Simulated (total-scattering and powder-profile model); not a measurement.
# ScBiO₃: one structure, two pair distribution functions

ScBiO₃ in the orthorhombic space group Pnma, with a = 11.677 Å, b = 16.163 Å and c = 5.824 Å. Both functions were computed from this structure, cut at Q = 25 Å⁻¹.

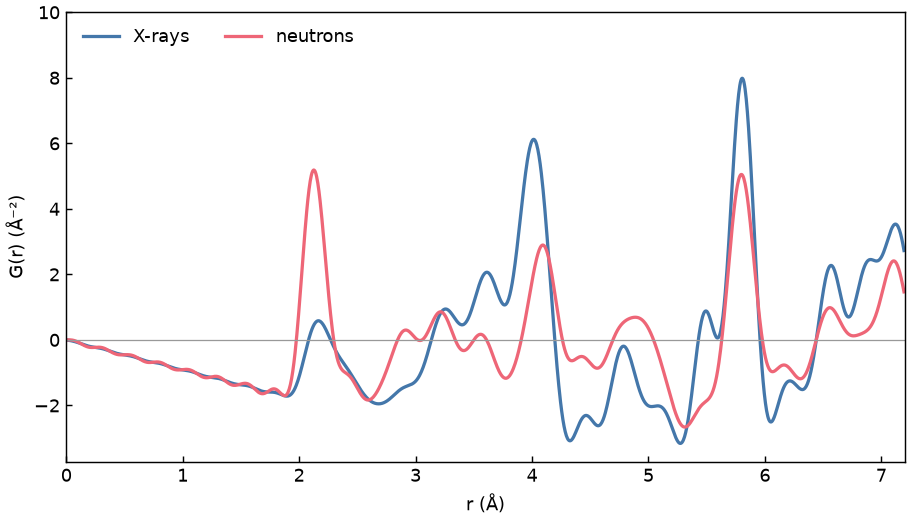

Every pair of atoms contributes at the same distance to both curves, but not with the same weight, since it counts by the product of what both atoms scatter. Bi–Bi pairs, nearest at 3.70 Å, have a weight of 10.51 with X-rays and 1.25 with neutrons (1 would be a pair of average scatterers). X-rays weigh atoms by their electrons (Bi 83, Sc 21 and O 8), neutrons by nuclear scattering lengths (Bi 8.5 fm, Sc 12.3 fm and O 5.8 fm).
